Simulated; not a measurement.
# LaTe: what the fields show

Input file:

```
crystal:
  lattice:
    - [0.0, 3.218, 3.218]
    - [3.218, 0.0, 3.218]
    - [3.218, 3.218, 0.0]
  atoms:
    - { symbol: La, position: [0.0, 0.0, 0.0] }
    - { symbol: Te, position: [0.5, 0.5, 0.5] }
hamiltonian:
  xc: { exchange: pbe, correlation: pbe, exx: { coeff: 0.25, omega: 0.3 } }
  pseudopotentials: { kind: paw }
kpoints:
  mp_grid: { grid: [4, 4, 4] }
scf:
  occupations: { method: fermi_dirac, width: 0.05 }
output:
  forces: true
  stress: true
  write_density: true
  write_potential: true
  elf: true
  volumetric_format: npy
relax:
  f_tol: 0.01
  max_steps: 40
  cell: { stress_tol: 0.05 }
```

Command:

```sh
dft run input.yaml --threads 2 --pin off --max-ram 5632MiB --backend cpu --events-out ev --progress --plain --runs-dir out
```

Below, planes, directions and counts refer to the conventional cell (a = 6.46 Å, b = 6.46 Å, c = 6.46 Å, α = 90.00°, β = 90.00°, γ = 90.00°).

The fields are those of the run's last geometry, not of the input's.

Space group Fm-3m.

Computed with Kohn-Sham DFT of a periodic cell, HSE03, built-in PAW.

In a PAW calculation such maps are meaningful between the atoms, not at the nuclei.

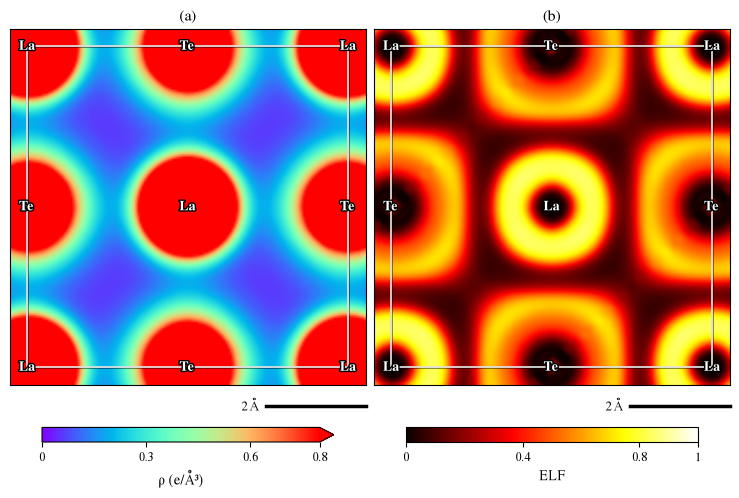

Figure 1. (a) valence charge density (pseudo); (b) ELF on the (100) plane of the conventional cell.

Question: What do the fields say about this system?

Answer:
- Atoms in the plane: La and Te.
- La–Te (3.23 Å): the density is about 0.2 e/Å³ at the midpoint; the ELF peaks at about 0.65 in the valence shell of Te, 1.3 Å from its nucleus, and drops to about 0.15 between the two atoms.
- Between the atoms the lowest density in this plane is 0.06 e/Å³.
- The features right at La lie inside the PAW spheres, where the map follows smoothed inner orbitals and isn't to be read closely.

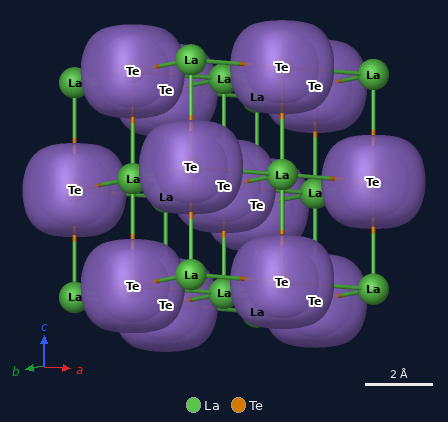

Figure 2. Isosurface of the ELF at 0.6 (purple), seen at an oblique angle. Core shells and regions of very low density are left out. Sticks mark near contacts.

Question: What do the ELF domains correspond to?

Answer: The ELF exceeds this value in four regions wrapped around Te (the valence shell of each), counted in one cell of 8 atoms. Regions shared between cells count once.

Question: Does the calculation make it a metal, or give it a gap?

Answer: It is metallic or semimetallic at this level of theory: no gap opens.

Time and hardware: the HSE03 cell relaxation behind this (2 atoms in its input) took 81 s on 2 threads of Intel Xeon Platinum 8375C (Ice Lake), with a peak memory of 0.99 GiB. The host was shared, and the program was a development build.
